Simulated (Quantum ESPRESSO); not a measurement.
# CaMn2P2: which magnetic order is lowest

Wanted: the moments of CaMn2P2 and the energy of each order that was tried.

Main program and level: Quantum ESPRESSO 7.5; PBE; plane waves with GBRV 1.5 PBE potentials, no spin-orbit coupling.

## (1) Set-up

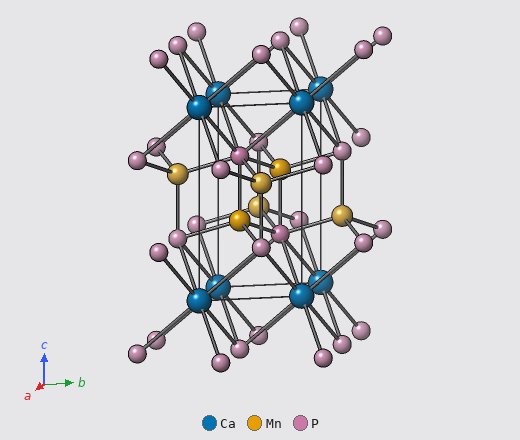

Start, viewed slightly off an axis; calcium blue, manganese orange, phosphorus pink. Some periodic images of atoms are drawn too.

The cell comes from Materials Project 2023-11-01, a database of computed structures, and need not be the stable phase.

## (2) Run 1, typed as ferro ++

The signs are those of the starting moments on the seeded atoms, the atoms that are given a moment.

File pw.in:

```
&CONTROL
  calculation = 'scf'
  prefix = 'pwscf'
  outdir = './tmp'
  pseudo_dir = './pseudo'
  disk_io = 'nowf'
  tprnfor = .true.
  tstress = .true.
/
&SYSTEM
  ibrav = 0
  celldm(1) = 8
  nat = 5
  ntyp = 3
  ecutwfc = 40
  ecutrho = 280
  nbnd = 38
  occupations = 'smearing'
  smearing = 'fd'
  degauss = 0.0110248
  nspin = 2
  starting_magnetization(1) = 0
  starting_magnetization(2) = 0.2333
  starting_magnetization(3) = 0
/
&ELECTRONS
  conv_thr = 1d-08
  electron_maxstep = 150
  mixing_beta = 0.3
/
ATOMIC_SPECIES
Ca     40.0780 ca_pbe_v1.uspp.F.UPF
Mn     54.9380 mn_pbe_v1.5.uspp.F.UPF
P      30.9738 p_pbe_v1.5.uspp.F.UPF
CELL_PARAMETERS alat
   0.8963336499612    0.0000000000000    0.0000000000000
  -0.4481668249806    0.7762477111383    0.0000000000000
   0.0000000000000    0.0000000000000    1.6019548509155
ATOMIC_POSITIONS crystal
Ca      0.0000000000    0.0000000000    0.0000000000
Mn      0.3333333300    0.6666666700    0.6166500000
Mn      0.6666666700    0.3333333300    0.3833500000
P       0.6666666700    0.3333333300    0.7180050000
P       0.3333333300    0.6666666700    0.2819950000
K_POINTS automatic
10 10 6 0 0 0
```

Launch:

```console
$ OMP_NUM_THREADS=1 mpirun -n 8 pw.x -nk 8 -in pw.in > pw.out
```

The log of the run:

```text
Program PWSCF v.7.5 starts

     Message from routine setup:
     using ibrav=0 with symmetry is DISCOURAGED, use correct ibrav instead

     K-points division:     npool     =       8
     Subspace diagonalization in iterative solution of the eigenvalue problem:

     G-vector sticks info
     --------------------
     sticks:   dense  smooth     PW     G-vecs:    dense   smooth      PW
     Sum        1003     571    163                44991    19485    3143

     Using Slab Decomposition

     bravais-lattice index     =            0
     lattice parameter (alat)  =       8.0000  a.u.
     unit-cell volume          =     570.6769 (a.u.)^3
     number of atoms/cell      =            5
     number of atomic types    =            3
     number of electrons       =        50.00
     number of Kohn-Sham states=           38
     kinetic-energy cutoff     =      40.0000  Ry
     charge density cutoff     =     280.0000  Ry
     scf convergence threshold =      1.0E-08
     mixing beta               =       0.3000
     number of iterations used =            8  plain     mixing
     Exchange-correlation=  SLA  PW   PBX  PBC
                           (   1   4   3   4   0   0   0)

     celldm(1)=   8.000000  celldm(2)=   0.000000  celldm(3)=   0.000000
     celldm(4)=   0.000000  celldm(5)=   0.000000  celldm(6)=   0.000000

     crystal axes: (cart. coord. in units of alat)
               a(1) = (   0.896334   0.000000   0.000000 )
               a(2) = (  -0.448167   0.776248   0.000000 )
               a(3) = (   0.000000   0.000000   1.601955 )

     reciprocal axes: (cart. coord. in units 2 pi/alat)
               b(1) = (  1.115656  0.644124 -0.000000 )
               b(2) = (  0.000000  1.288249  0.000000 )
               b(3) = (  0.000000 -0.000000  0.624237 )

     PseudoPot. # 1 for Ca read from file:
     ca_pbe_v1.uspp.F.UPF
     Pseudo is Ultrasoft + core correction, Zval = 10.0
     Generated by new atomic code, or converted to UPF format
     Using radial grid of  845 points,  6 beta functions with:
                l(1) =   0
                l(2) =   0
                l(3) =   1
                l(4) =   1
                l(5) =   2
                l(6) =   2
     Q(r) pseudized with  8 coefficients,  rinner =    1.500   1.500   1.500
                                                       1.500   1.500

     PseudoPot. # 2 for Mn read from file:
     mn_pbe_v1.5.uspp.F.UPF
     Pseudo is Ultrasoft + core correction, Zval = 15.0
     Generated by new atomic code, or converted to UPF format
     Using radial grid of  859 points,  6 beta functions with:
                l(1) =   0
                l(2) =   0
                l(3) =   1
                l(4) =   1
                l(5) =   2
                l(6) =   2
     Q(r) pseudized with  8 coefficients,  rinner =    0.950   0.950   0.950
                                                       0.950   0.950

     PseudoPot. # 3 for P  read from file:
     p_pbe_v1.5.uspp.F.UPF
     Pseudo is Ultrasoft + core correction, Zval =  5.0
     Generated by new atomic code, or converted to UPF format
     Using radial grid of  903 points,  6 beta functions with:
                l(1) =   0
                l(2) =   0
                l(3) =   1
                l(4) =   1
                l(5) =   2
                l(6) =   2
     Q(r) pseudized with  8 coefficients,  rinner =    1.300   1.300   1.300
                                                       1.300   1.300

     atomic species   valence    mass     pseudopotential
     Ca               10.00    40.07800     Ca( 1.00)
     Mn               15.00    54.93800     Mn( 1.00)
     P                 5.00    30.97380     P ( 1.00)

     Starting magnetic structure
     atomic species   magnetization
     Ca              0.000
     Mn              0.233
     P               0.000

     12 Sym. Ops., with inversion, found

   Cartesian axes

     site n.     atom                  positions (alat units)
         1        Ca     tau(   1) = (   0.0000000   0.0000000   0.0000000  )
         2        Mn     tau(   2) = (  -0.0000000   0.5174985   0.9878455  )
         3        Mn     tau(   3) = (   0.4481668   0.2587492   0.6141094  )
         4        P      tau(   4) = (   0.4481668   0.2587492   1.1502116  )
         5        P      tau(   5) = (  -0.0000000   0.5174985   0.4517433  )

     number of k points=    72  Fermi-Dirac smearing, width (Ry)=  0.0110
                       cart. coord. in units 2pi/alat
        k(    1) = (   0.0000000   0.0000000   0.0000000), wk =   0.0016667
        k(    2) = (   0.0000000   0.0000000   0.1040396), wk =   0.0033333
        k(    3) = (   0.0000000   0.0000000   0.2080791), wk =   0.0033333
        k(    4) = (   0.0000000   0.0000000  -0.3121187), wk =   0.0016667
        k(    5) = (   0.0000000   0.1288249   0.0000000), wk =   0.0100000
        [... 67 further k-points ...]

     Dense  grid:    44991 G-vectors     FFT dimensions: (  40,  40,  72)

     Smooth grid:    19485 G-vectors     FFT dimensions: (  30,  30,  54)

     Check: negative core charge=   -0.000031
     Generating pointlists ...
     new r_m :   0.2834 (alat units)  2.2669 (a.u.) for type    1
     new r_m :   0.2211 (alat units)  1.7691 (a.u.) for type    2
     new r_m :   0.2211 (alat units)  1.7691 (a.u.) for type    3

     Initial potential from superposition of free atoms

     starting charge      48.9941, renormalised to      50.0000
     Starting wfcs are   44 randomized atomic wfcs

     Self-consistent Calculation

     iteration #  1     ecut=    40.00 Ry     beta= 0.30
     Davidson diagonalization with overlap
     ethr =  1.00E-02,  avg # of iterations =  3.8

     total energy              =    -528.20417721 Ry
     estimated scf accuracy    <       1.74057287 Ry

     total magnetization       =     4.51 Bohr mag/cell
     absolute magnetization    =     4.92 Bohr mag/cell

     iteration #  2     ecut=    40.00 Ry     beta= 0.30
     Davidson diagonalization with overlap
     ethr =  3.48E-03,  avg # of iterations =  2.5

     total energy              =    -528.36181321 Ry
     estimated scf accuracy    <       1.74090173 Ry

     total magnetization       =     4.31 Bohr mag/cell
     absolute magnetization    =     4.98 Bohr mag/cell

     iteration #  3     ecut=    40.00 Ry     beta= 0.30
     Davidson diagonalization with overlap
     ethr =  3.48E-03,  avg # of iterations =  1.1

     total energy              =    -528.60489752 Ry
     estimated scf accuracy    <       0.24278767 Ry

     total magnetization       =     4.70 Bohr mag/cell
     absolute magnetization    =     5.23 Bohr mag/cell

     [... further iterations left out ...]

     iteration # 11     ecut=    40.00 Ry     beta= 0.30
     Davidson diagonalization with overlap
     ethr =  8.38E-09,  avg # of iterations =  2.7

     total energy              =    -528.64275413 Ry
     estimated scf accuracy    <       0.00000288 Ry

     total magnetization       =     3.88 Bohr mag/cell
     absolute magnetization    =     4.40 Bohr mag/cell

     iteration # 12     ecut=    40.00 Ry     beta= 0.30
     Davidson diagonalization with overlap
     ethr =  5.76E-09,  avg # of iterations =  2.0

     total energy              =    -528.64275506 Ry
     estimated scf accuracy    <       0.00000013 Ry

     total magnetization       =     3.88 Bohr mag/cell
     absolute magnetization    =     4.39 Bohr mag/cell

     iteration # 13     ecut=    40.00 Ry     beta= 0.30
     Davidson diagonalization with overlap
     ethr =  2.61E-10,  avg # of iterations =  2.7

     total energy              =    -528.64275519 Ry
     estimated scf accuracy    <       0.00000005 Ry

     total magnetization       =     3.88 Bohr mag/cell
     absolute magnetization    =     4.39 Bohr mag/cell

     iteration # 14     ecut=    40.00 Ry     beta= 0.30
     Davidson diagonalization with overlap
     ethr =  1.03E-10,  avg # of iterations =  2.3

     Magnetic moment per site  (integrated on atomic sphere of radius R)
     atom   1 (R=0.283)  charge=  8.3554  magn= -0.0018
     atom   2 (R=0.221)  charge= 12.8539  magn=  1.8636
     atom   3 (R=0.221)  charge= 12.8539  magn=  1.8636
     atom   4 (R=0.221)  charge=  2.6930  magn= -0.0782
     atom   5 (R=0.221)  charge=  2.6930  magn= -0.0782

     End of self-consistent calculation

     Number of k-points >= 100: set verbosity='high' to print the bands.

     the Fermi energy is    11.0490 ev

!    total energy              =    -528.64275526 Ry
     estimated scf accuracy    <          9.4E-09 Ry
     smearing contrib. (-TS)   =      -0.01927774 Ry
     internal energy E=F+TS    =    -528.62347752 Ry

     The total energy is F=E-TS. E is the sum of the following terms:
     one-electron contribution =    -340.11024796 Ry
     hartree contribution      =     188.79255558 Ry
     xc contribution           =     -77.13467751 Ry
     ewald contribution        =    -300.17110763 Ry

     total magnetization       =     3.88 Bohr mag/cell
     absolute magnetization    =     4.39 Bohr mag/cell

     convergence has been achieved in  14 iterations

     Forces acting on atoms (cartesian axes, Ry/au):

     atom    1 type  1   force =     0.00000000    0.00000000    0.00000000
     atom    2 type  2   force =     0.00000000    0.00000000   -0.00019742
     atom    3 type  2   force =     0.00000000    0.00000000    0.00019742
     atom    4 type  3   force =    -0.00000000    0.00000000   -0.00188893
     atom    5 type  3   force =     0.00000000   -0.00000000    0.00188893

     Total force =     0.002686     Total SCF correction =     0.000173

     Computing stress (Cartesian axis) and pressure

          total   stress  (Ry/bohr**3)                   (kbar)     P=       -2.05
  -0.00000649  -0.00000000   0.00000000           -0.95       -0.00        0.00
  -0.00000000  -0.00000649   0.00000000           -0.00       -0.95        0.00
   0.00000000   0.00000000  -0.00002887            0.00        0.00       -4.25

=------------------------------------------------------------------------------=
   JOB DONE.
=------------------------------------------------------------------------------=
```

Elapsed: 72 s, on 8 MPI ranks of Intel Xeon at 2.70GHz, shared host; peak memory 1.1 GiB.

Spin moment in the atom's sphere by atom:

| atom | spin moment in the atom's sphere (μB) |
| --- | --- |
| Ca1 | 0.00 |
| Mn2 | 1.86 |
| Mn3 | 1.86 |
| P4 | -0.08 |
| P5 | -0.08 |

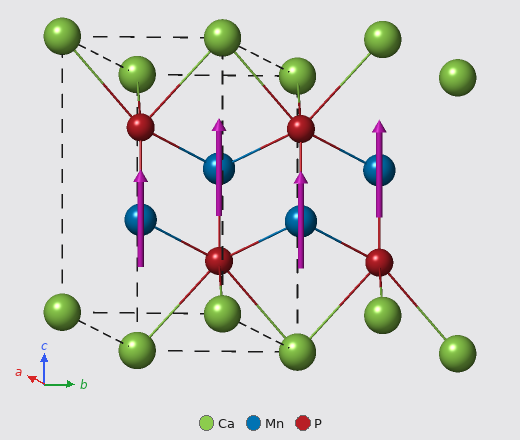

Spin moment in the atom's sphere as arrows, the longest 1.86 μB. Up and down stand for the sign. Arrows give size and sign along the axis of quantisation, drawn up and down the page. Bonds to atoms that aren't drawn are left out. 1×2×1 cells are drawn. Some periodic images of atoms are drawn too.

Read from the output:

```yaml
smearing_term_ts: 0.2623 eV
pressure: -0.2052 GPa
magnetization: 3.876 μB
absolute_magnetization: 4.392 μB
final_state: ferromagnetic
```

[end of part 1 of 3]

[Logs and program files are shortened in this print: banners, set-up blocks, solver, clock and traceback lines can be left out without a mark of their own.]

[Logs are printed without paths, hosts, clocks, repeated set-up lines and the standing remarks that a program may print on its own settings, such as how far it seeks lower states.]

[Hosts, paths, dates, database ids (printed as entryN), source tags and the programs' standing remarks are cut or masked in the printed files.]

[Where a cell is said to come from a database of computed structures, the database is the Materials Project.]
